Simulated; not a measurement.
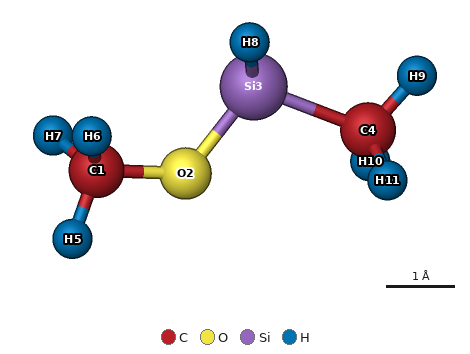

The structure as given in the input (ball-and-stick view, seen at a tilt; atoms are numbered from 1 in the order of the input). Bond lengths as drawn: C–H 1.09 to 1.10 Å, C–O 1.41 Å, C–Si 1.87 Å, H–Si 1.50 Å and O–Si 1.65 Å.

Molecular dynamics, with input and output: C$_{2}$H$_{7}$OSi (part 1 of 2)

- system: C$_{2}$H$_{7}$OSi, multiplicity 2, SMILES CO[SiH]C
- method: UKS PBE/def2-SVP

The geometry comes from this level: PBE0-D4/def2-TZVP. Figures and captions count atoms from 1; the log counts them from 0 in places.

## The input
```yaml
crystal:
  periodic: [false, false, false]
  atoms:
    - {symbol: C, position_ang: [-1.058393, 1.696389, -0.565623]}
    - {symbol: O, position_ang: [-0.749504, 0.425763, -0.045688]}
    - {symbol: Si, position_ang: [0.584334, -0.441842, -0.481620]}
    - {symbol: C, position_ang: [0.717438, -1.862958, 0.719791]}
    - {symbol: H, position_ang: [-1.838285, 2.140360, 0.055951]}
    - {symbol: H, position_ang: [-0.185959, 2.360638, -0.556659]}
    - {symbol: H, position_ang: [-1.431171, 1.624707, -1.592957]}
    - {symbol: H, position_ang: [1.786456, 0.457317, -0.413177]}
    - {symbol: H, position_ang: [1.607563, -2.458495, 0.504539]}
    - {symbol: H, position_ang: [-0.156396, -2.513566, 0.652013]}
    - {symbol: H, position_ang: [0.789317, -1.485214, 1.744030]}
basis:
  gaussian: {orbitals: def2-SVP}
magnetization: {spin_polarized: true, initial_magnetization: 1}
hamiltonian: {xc: {name: PBE}}
md: {timestep: 1 fs, n_steps: 30, ensemble: nve, temperature: 300, initial_velocities: maxwell_boltzmann, seed: 999}
```

Command:
```bash
dft run in.yaml --threads 4 --pin off --events-out ev --progress --plain --max-ram 10444MiB
```

## The program's output
```
Functional definition: PBE
  name "PBE"
  cite "Perdew, Burke & Ernzerhof, Phys. Rev. Lett. 77, 3865 (1996) doi:10.1103/PhysRevLett.77.3865"
  parent pbe
  parameter kappa = 0.804
  parameter beta = 0.06672455060314922
  exchange = pbe_x(kappa = kappa, mu = beta*pi^2/3)
  correlation = pbe_c(beta = beta)
1061 factors; their error is unknown
mean field evaluation 1: about -12085.4614 eV, gradient 5.0e1 eV
mean field evaluation 2: about -12051.1866 eV, gradient 9.7e1 eV
mean field evaluation 4: about -12097.0389 eV, gradient 6.0e0 eV
mean field evaluation 8: about -12097.2014 eV, gradient 1.6e-1 eV
mean field evaluation 16: about -12097.1439 eV, gradient 1.1e-4 eV
mean field -12097.14388219 eV, -444.5618379319 hartree, gradient 2.8e-5 eV, S^2 0.751260; 0 other end points of the search recorded, 0 dependent functions left out
the calculation of the forces begins
reference -12097.14391918 eV, -444.5618392911 hartree; 21, 20 occupied and 74, 75 virtual orbitals, 1061 factors
md step     0: t =     0.00 fs  T =   300.0 K  F+E_penalty+E_count = -12097.14388219 eV  E_kin = 0.349002 eV  conserved = -12096.79488019 eV  (29 SCF iters)
these checks for a lower state are left out or cut short: starts, cluster_reference, orbital_swaps, neighbouring_geometries, increment
1061 factors; their error is unknown
mean field -12097.10341086 eV, -444.5603506380 hartree, gradient 2.3e-5 eV, S^2 0.751256; 0 other end points of the search recorded, 0 dependent functions left out
the calculation of the forces begins
reference -12097.10344780 eV, -444.5603519955 hartree; 21, 20 occupied and 74, 75 virtual orbitals, 1061 factors
md step     1: t =     1.00 fs  T =   266.6 K  F+E_penalty+E_count = -12097.10341086 eV  E_kin = 0.310176 eV  conserved = -12096.79323505 eV  (31 SCF iters)
[... from here on the SCF iterations and repeated set-up lines of each step are left out, up to the last step ...]
md step     2: t =     2.00 fs  T =   231.4 K  F+E_penalty+E_count = -12097.06125865 eV  E_kin = 0.269167 eV  conserved = -12096.79209203 eV  (31 SCF iters)
md step     3: t =     3.00 fs  T =   207.4 K  F+E_penalty+E_count = -12097.03409702 eV  E_kin = 0.241242 eV  conserved = -12096.79285534 eV  (32 SCF iters)
md step     4: t =     4.00 fs  T =   188.1 K  F+E_penalty+E_count = -12097.01230039 eV  E_kin = 0.218787 eV  conserved = -12096.79351354 eV  (31 SCF iters)
md step     5: t =     5.00 fs  T =   166.3 K  F+E_penalty+E_count = -12096.98624495 eV  E_kin = 0.193513 eV  conserved = -12096.79273220 eV  (32 SCF iters)
md step     6: t =     6.00 fs  T =   149.8 K  F+E_penalty+E_count = -12096.96598380 eV  E_kin = 0.174307 eV  conserved = -12096.79167652 eV  (31 SCF iters)
md step     7: t =     7.00 fs  T =   150.5 K  F+E_penalty+E_count = -12096.96655757 eV  E_kin = 0.175051 eV  conserved = -12096.79150618 eV  (31 SCF iters)
md step     8: t =     8.00 fs  T =   170.3 K  F+E_penalty+E_count = -12096.99044522 eV  E_kin = 0.198166 eV  conserved = -12096.79227894 eV  (32 SCF iters)
md step     9: t =     9.00 fs  T =   199.3 K  F+E_penalty+E_count = -12097.02546000 eV  E_kin = 0.231905 eV  conserved = -12096.79355525 eV  (32 SCF iters)
md step    10: t =    10.00 fs  T =   221.2 K  F+E_penalty+E_count = -12097.05190118 eV  E_kin = 0.257337 eV  conserved = -12096.79456390 eV  (32 SCF iters)
md step    11: t =    11.00 fs  T =   225.3 K  F+E_penalty+E_count = -12097.05607034 eV  E_kin = 0.262060 eV  conserved = -12096.79401007 eV  (31 SCF iters)
md step    12: t =    12.00 fs  T =   220.1 K  F+E_penalty+E_count = -12097.04820289 eV  E_kin = 0.256008 eV  conserved = -12096.79219535 eV  (30 SCF iters)
md step    13: t =    13.00 fs  T =   225.3 K  F+E_penalty+E_count = -12097.05436936 eV  E_kin = 0.262109 eV  conserved = -12096.79226084 eV  (31 SCF iters)
md step    14: t =    14.00 fs  T =   239.7 K  F+E_penalty+E_count = -12097.07338907 eV  E_kin = 0.278834 eV  conserved = -12096.79455521 eV  (31 SCF iters)
md step    15: t =    15.00 fs  T =   238.5 K  F+E_penalty+E_count = -12097.07295375 eV  E_kin = 0.277507 eV  conserved = -12096.79544634 eV  (31 SCF iters)
md step    16: t =    16.00 fs  T =   210.5 K  F+E_penalty+E_count = -12097.03881056 eV  E_kin = 0.244933 eV  conserved = -12096.79387769 eV  (32 SCF iters)
md step    17: t =    17.00 fs  T =   172.6 K  F+E_penalty+E_count = -12096.99258114 eV  E_kin = 0.200755 eV  conserved = -12096.79182644 eV  (31 SCF iters)
md step    18: t =    18.00 fs  T =   149.6 K  F+E_penalty+E_count = -12096.96498755 eV  E_kin = 0.174042 eV  conserved = -12096.79094555 eV  (32 SCF iters)
md step    19: t =    19.00 fs  T =   153.2 K  F+E_penalty+E_count = -12096.96982306 eV  E_kin = 0.178219 eV  conserved = -12096.79160360 eV  (32 SCF iters)
md step    20: t =    20.00 fs  T =   175.0 K  F+E_penalty+E_count = -12096.99696224 eV  E_kin = 0.203627 eV  conserved = -12096.79333560 eV  (32 SCF iters)
md step    21: t =    21.00 fs  T =   193.6 K  F+E_penalty+E_count = -12097.02011014 eV  E_kin = 0.225236 eV  conserved = -12096.79487416 eV  (32 SCF iters)
md step    22: t =    22.00 fs  T =   191.7 K  F+E_penalty+E_count = -12097.01748051 eV  E_kin = 0.223052 eV  conserved = -12096.79442839 eV  (32 SCF iters)
md step    23: t =    23.00 fs  T =   175.5 K  F+E_penalty+E_count = -12096.99658479 eV  E_kin = 0.204158 eV  conserved = -12096.79242710 eV  (33 SCF iters)
md step    24: t =    24.00 fs  T =   165.5 K  F+E_penalty+E_count = -12096.98490243 eV  E_kin = 0.192572 eV  conserved = -12096.79233073 eV  (33 SCF iters)
md step    25: t =    25.00 fs  T =   162.6 K  F+E_penalty+E_count = -12096.98342003 eV  E_kin = 0.189145 eV  conserved = -12096.79427514 eV  (33 SCF iters)
md step    26: t =    26.00 fs  T =   146.6 K  F+E_penalty+E_count = -12096.96519327 eV  E_kin = 0.170532 eV  conserved = -12096.79466099 eV  (33 SCF iters)
md step    27: t =    27.00 fs  T =   112.5 K  F+E_penalty+E_count = -12096.92370805 eV  E_kin = 0.130898 eV  conserved = -12096.79281025 eV  (32 SCF iters)
md step    28: t =    28.00 fs  T =    81.1 K  F+E_penalty+E_count = -12096.88516470 eV  E_kin = 0.094305 eV  conserved = -12096.79086002 eV  (32 SCF iters)
md step    29: t =    29.00 fs  T =    76.0 K  F+E_penalty+E_count = -12096.87889128 eV  E_kin = 0.088470 eV  conserved = -12096.79042172 eV  (32 SCF iters)
these checks for a lower state are left out or cut short: starts, cluster_reference, orbital_swaps, neighbouring_geometries, increment
1061 factors; their error is unknown
mean field -12096.91180691 eV, -444.5533093225 hartree, gradient 8.8e-6 eV, S^2 0.751452; 0 other end points of the search recorded, 0 dependent functions left out
the calculation of the forces begins
reference -12096.91184349 eV, -444.5533106668 hartree; 21, 20 occupied and 74, 75 virtual orbitals, 1061 factors
1061 factors; their error is unknown
mean field evaluation 256: about -12096.9315 eV, gradient 2.3e0 eV
mean field -12096.91180691 eV, -444.5533093225 hartree, gradient 8.9e-6 eV, S^2 0.751452; 1 other end points of the search recorded, 0 dependent functions left out
the calculation of the forces begins
reference -12096.91184349 eV, -444.5533106668 hartree; 21, 20 occupied and 74, 75 virtual orbitals, 1061 factors
md step    30: t =    30.00 fs  T =   103.2 K  F+E_penalty+E_count = -12096.91180691 eV  E_kin = 0.120093 eV  conserved = -12096.79171425 eV  (32 SCF iters)
```

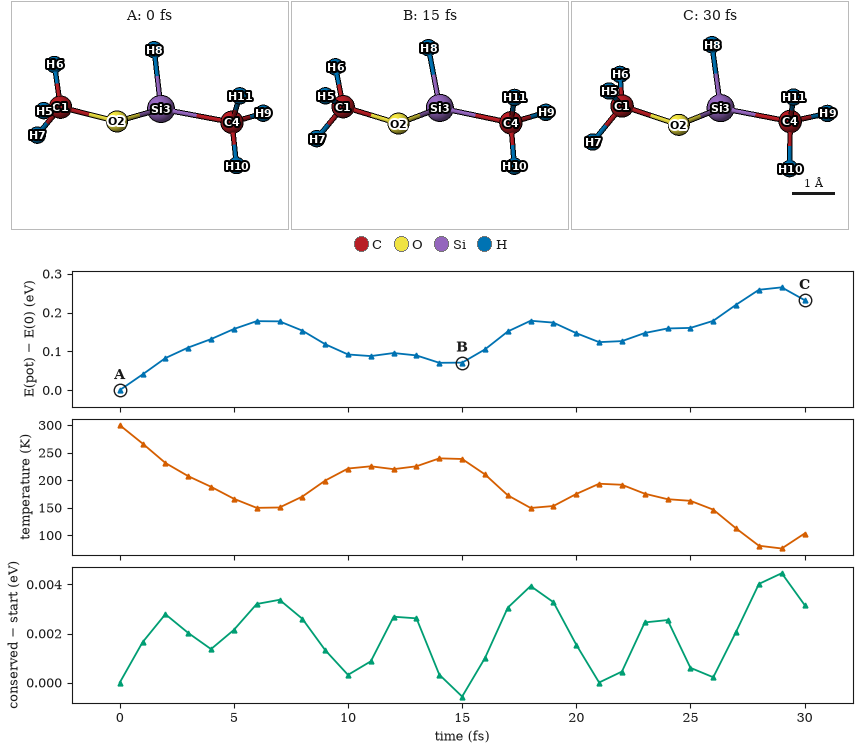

Frames of the molecular dynamics (ball-and-stick, seen at a tilt) above the curves, on which the letters mark them. The trajectory kept here has 31 frames over 30 fs. The temperature starts at 300 K, ranges from 76 to 300 K and averages 157 K over the second half. The potential energy ends 0.232 eV above its first value. The conserved quantity stays within 0.005 eV. After an unweighted best fit of the last frame on the first, the root-mean-square displacement is 0.27 Å, and H6 has moved furthest (0.49 Å).

```
Total energy: -12096.91184349 eV, -444.5533106668 hartree
Atom 0 at    -1.029989     1.685621    -0.536319 Å, force    -0.357033    -0.967452    -0.685843 eV/Å
Atom 1 at    -0.839520     0.353569    -0.011915 Å, force     0.991658     0.182105    -0.980190 eV/Å
Atom 2 at     0.651818    -0.424726    -0.534723 Å, force    -0.661782     0.718390     1.180418 eV/Å
Atom 3 at     0.669199    -1.812293     0.749422 Å, force    -0.809237    -0.983601    -0.822845 eV/Å
Atom 4 at    -1.467605     2.304750     0.270474 Å, force     0.347019     0.295517     0.056442 eV/Å
Atom 5 at    -0.040287     2.043977    -0.947580 Å, force    -0.680309     0.487779     0.292589 eV/Å
Atom 6 at    -1.809142     1.692496    -1.378421 Å, force     0.728218    -0.076253     0.558392 eV/Å
Atom 7 at     1.803342     0.601714    -0.267633 Å, force    -0.378500    -0.309129    -0.243955 eV/Å
Atom 8 at     1.530479    -2.501914     0.721485 Å, force     0.193403     0.012559    -0.116999 eV/Å
Atom 9 at    -0.255690    -2.442107     0.473519 Å, force     0.860455     0.626418     0.681761 eV/Å
Atom 10 at     0.595280    -1.379602     1.763181 Å, force    -0.233891     0.013667     0.080231 eV/Å
Dipole moment:     0.059332     0.053355    -0.054805 e Å
```

## Trajectory as extended XYZ (Å, eV, eV/Å), 31 frames, from step=0 to step=30
```
11
Properties=species:S:1:pos:R:3:forces:R:3 step=0 time_fs=0.0 energy=-12097.14388 temperature=300.0
C    -1.0584    1.6964   -0.5656    0.0577  -0.3880   0.1915
O    -0.7495    0.4258   -0.0457   -0.8441   0.3522   0.3923
Si    0.5843   -0.4418   -0.4816    0.6618  -0.6047  -0.5870
C     0.7174   -1.8630    0.7198    0.0161   0.1536  -0.1286
H    -1.8383    2.1404    0.0560   -0.4371   0.3001   0.2977
H    -0.1860    2.3606   -0.5567    0.4363   0.4250  -0.0281
H    -1.4312    1.6247   -1.5930   -0.2189   0.0345  -0.5677
H     1.7865    0.4573   -0.4132    0.2971   0.1919   0.0310
H     1.6076   -2.4585    0.5045    0.4414  -0.3042  -0.1035
H    -0.1564   -2.5136    0.6520   -0.4423  -0.3377  -0.0244
H     0.7893   -1.4852    1.7440    0.0319   0.1773   0.5269
11
Properties=species:S:1:pos:R:3:forces:R:3 step=1 time_fs=1.0 energy=-12097.10341 temperature=266.6
C    -1.0528    1.6943   -0.5669   -0.1664  -0.4661   0.6659
O    -0.7483    0.4195   -0.0449   -0.9985   0.4650   0.3386
Si    0.5842   -0.4367   -0.4819    0.5782  -1.0069  -0.6686
C     0.7107   -1.8629    0.7195    0.9234   0.6197   0.1103
H    -1.8394    2.1180    0.0745   -0.1331   0.3761   0.1330
H    -0.1650    2.3368   -0.5718    0.3442   0.5260  -0.0015
H    -1.4507    1.6280   -1.5781   -0.2496  -0.0184  -0.7948
H     1.7669    0.4582   -0.4245    0.5570   0.3752   0.0667
H     1.6109   -2.4622    0.5167    0.2334  -0.1436  -0.0755
H    -0.1441   -2.5055    0.6460   -1.0324  -0.7405  -0.0151
H     0.7918   -1.4645    1.7458   -0.0561   0.0135   0.2409
11
Properties=species:S:1:pos:R:3:forces:R:3 step=2 time_fs=2.0 energy=-12097.06126 temperature=231.4
C    -1.0473    1.6917   -0.5676   -0.3844  -0.4065   0.9029
O    -0.7477    0.4134   -0.0439   -1.1326   0.5745   0.2837
Si    0.5842   -0.4320   -0.4825    0.5508  -1.3351  -0.7401
C     0.7047   -1.8624    0.7192    1.5245   0.8067   0.3571
H    -1.8417    2.0992    0.0944    0.2184   0.4113  -0.0892
H    -0.1407    2.3179   -0.5870    0.0906   0.4913   0.0219
H    -1.4727    1.6310   -1.5709   -0.1693  -0.0445  -0.7287
H     1.7526    0.4626   -0.4351    0.7343   0.5025   0.0959
H     1.6164   -2.4673    0.5281   -0.0372   0.0484  -0.0373
H    -0.1417   -2.5046    0.6399   -1.2466  -0.8703   0.0170
H     0.7936   -1.4437    1.7498   -0.1485  -0.1782  -0.0833
11
Properties=species:S:1:pos:R:3:forces:R:3 step=3 time_fs=3.0 energy=-12097.03410 temperature=207.4
C    -1.0422    1.6889   -0.5676   -0.5683  -0.2882   0.8584
O    -0.7478    0.4078   -0.0427   -1.2348   0.6735   0.2319
Si    0.5845   -0.4277   -0.4833    0.6158  -1.5441  -0.7990
C     0.6999   -1.8612    0.7193    1.5791   0.6179   0.5057
H    -1.8419    2.0844    0.1133    0.5149   0.4412  -0.2924
H    -0.1155    2.3038   -0.6020   -0.2504   0.3704   0.0461
H    -1.4963    1.6337   -1.5706    0.0208  -0.0491  -0.4133
H     1.7454    0.4718   -0.4448    0.7824   0.5366   0.1187
H     1.6216   -2.4719    0.5392   -0.2761   0.2079  -0.0098
H    -0.1512   -2.5119    0.6339   -0.9539  -0.6220   0.0847
H     0.7941   -1.4246    1.7530   -0.2295  -0.3440  -0.3310
11
Properties=species:S:1:pos:R:3:forces:R:3 step=4 time_fs=4.0 energy=-12097.01230 temperature=188.1
C    -1.0375    1.6858   -0.5669   -0.6994  -0.1745   0.6207
O    -0.7486    0.4025   -0.0414   -1.2948   0.7514   0.1859
Si    0.5849   -0.4239   -0.4844    0.7770  -1.6160  -0.8426
C     0.6964   -1.8595    0.7198    1.1905   0.1880   0.5192
H    -1.8373    2.0738    0.1295    0.6925   0.4841  -0.4219
H    -0.0927    2.2932   -0.6166   -0.5766   0.2274   0.0721
H    -1.5197    1.6358   -1.5743    0.2620  -0.0456   0.0020
H     1.7457    0.4862   -0.4534    0.6891   0.4645   0.1369
H     1.6242   -2.4746    0.5502   -0.4191   0.2947  -0.0031
H    -0.1698   -2.5253    0.6288   -0.3343  -0.1267   0.1717
H     0.7924   -1.4088    1.7531   -0.2872  -0.4471  -0.4409
11
Properties=species:S:1:pos:R:3:forces:R:3 step=5 time_fs=5.0 energy=-12096.98625 temperature=166.3
C    -1.0333    1.6826   -0.5656   -0.7627  -0.1008   0.3115
O    -0.7502    0.3977   -0.0399   -1.3062   0.7967   0.1467
Si    0.5856   -0.4207   -0.4858    1.0008  -1.5664  -0.8669
C     0.6939   -1.8577    0.7206    0.6256  -0.2512   0.4118
H    -1.8259    2.0679    0.1417    0.7269   0.5449  -0.4504
H    -0.0755    2.2848   -0.6305   -0.8045   0.1111   0.0966
H    -1.5406    1.6376   -1.5780    0.4797  -0.0452   0.3671
H     1.7526    0.5050   -0.4607    0.4842   0.3050   0.1524
H     1.6227   -2.4744    0.5611   -0.4364   0.2927  -0.0183
H    -0.1917   -2.5398    0.6252    0.3090   0.3834   0.2462
H     0.7879   -1.3972    1.7490   -0.3165  -0.4702  -0.3969
11
Properties=species:S:1:pos:R:3:forces:R:3 step=6 time_fs=6.0 energy=-12096.96598 temperature=149.8
C    -1.0298    1.6794   -0.5642   -0.7545  -0.0811   0.0188
O    -0.7526    0.3934   -0.0384   -1.2673   0.8022   0.1147
Si    0.5867   -0.4181   -0.4874    1.2320  -1.4329  -0.8674
C     0.6918   -1.8560    0.7218    0.0827  -0.5445   0.2134
H    -1.8077    2.0671    0.1495    0.6223   0.6212  -0.3720
H    -0.0659    2.2775   -0.6434   -0.8857   0.0477   0.1140
H    -1.5569    1.6389   -1.5782    0.6184  -0.0526   0.5920
H     1.7641    0.5267   -0.4665    0.2227   0.0977   0.1660
H     1.6171   -2.4714    0.5719   -0.3266   0.2048  -0.0511
H    -0.2106   -2.5507    0.6241    0.7733   0.7501   0.2854
H     0.7804   -1.3902    1.7410   -0.3174  -0.4125  -0.2136
11
Properties=species:S:1:pos:R:3:forces:R:3 step=7 time_fs=7.0 energy=-12096.96656 temperature=150.5
C    -1.0269    1.6760   -0.5627   -0.6910  -0.1151  -0.1994
O    -0.7558    0.3895   -0.0368   -1.1817   0.7682   0.0892
Si    0.5881   -0.4159   -0.4894    1.4186  -1.2572  -0.8398
C     0.6899   -1.8548    0.7232   -0.3378  -0.6392  -0.0358
H    -1.7835    2.0723    0.1538    0.4087   0.7029  -0.2037
H    -0.0649    2.2706   -0.6552   -0.8023   0.0465   0.1173
H    -1.5672    1.6397   -1.5727    0.6487  -0.0679   0.6414
H     1.7777    0.5494   -0.4708   -0.0399  -0.1152   0.1769
H     1.6083   -2.4664    0.5822   -0.1150   0.0516  -0.0929
H    -0.2220   -2.5544    0.6256    0.9854   0.9148   0.2813
H     0.7699   -1.3871    1.7310   -0.2937  -0.2896   0.0655
11
Properties=species:S:1:pos:R:3:forces:R:3 step=8 time_fs=8.0 energy=-12096.99044 temperature=170.3
C    -1.0245    1.6726   -0.5614   -0.6104  -0.1848  -0.2839
O    -0.7596    0.3861   -0.0351   -1.0566   0.7028   0.0692
Si    0.5901   -0.4141   -0.4917    1.5276  -1.0716  -0.7817
C     0.6876   -1.8541    0.7246   -0.5588  -0.5312  -0.2725
H    -1.7553    2.0842    0.1561    0.1454   0.7677   0.0075
H    -0.0715    2.2641   -0.6660   -0.5615   0.1038   0.1009
H    -1.5714    1.6398   -1.5610    0.5590  -0.0887   0.5104
H     1.7910    0.5710   -0.4733   -0.2643  -0.3023   0.1839
H     1.5985   -2.4610    0.5916    0.1405  -0.1255  -0.1310
H    -0.2241   -2.5493    0.6299    0.9303   0.8663   0.2338
H     0.7565   -1.3868    1.7217   -0.2512  -0.1366   0.3634
11
Properties=species:S:1:pos:R:3:forces:R:3 step=9 time_fs=9.0 energy=-12097.02546 temperature=199.3
C    -1.0226    1.6690   -0.5603   -0.5586  -0.2450  -0.1688
O    -0.7642    0.3832   -0.0335   -0.9012   0.6192   0.0531
Si    0.5926   -0.4128   -0.4942    1.5459  -0.8972  -0.6940
C     0.6849   -1.8539    0.7257   -0.4869  -0.2294  -0.4132
H    -1.7258    2.1035    0.1585   -0.0856   0.7767   0.1844
H    -0.0835    2.2587   -0.6757   -0.2012   0.2007   0.0631
H    -1.5702    1.6391   -1.5445    0.3527  -0.1110   0.2151
H     1.8017    0.5897   -0.4741   -0.4302  -0.4462   0.1862
H     1.5899   -2.4568    0.5997    0.3551  -0.2689  -0.1507
H    -0.2172   -2.5359    0.6364    0.6060   0.6053   0.1459
H     0.7408   -1.3877    1.7158   -0.1962  -0.0041   0.5789
```

The run behind this (11 atoms in its input) took 14 s of wall time on 4 threads of AMD EPYC 9R45. The host was shared with other jobs. The program was a development build.
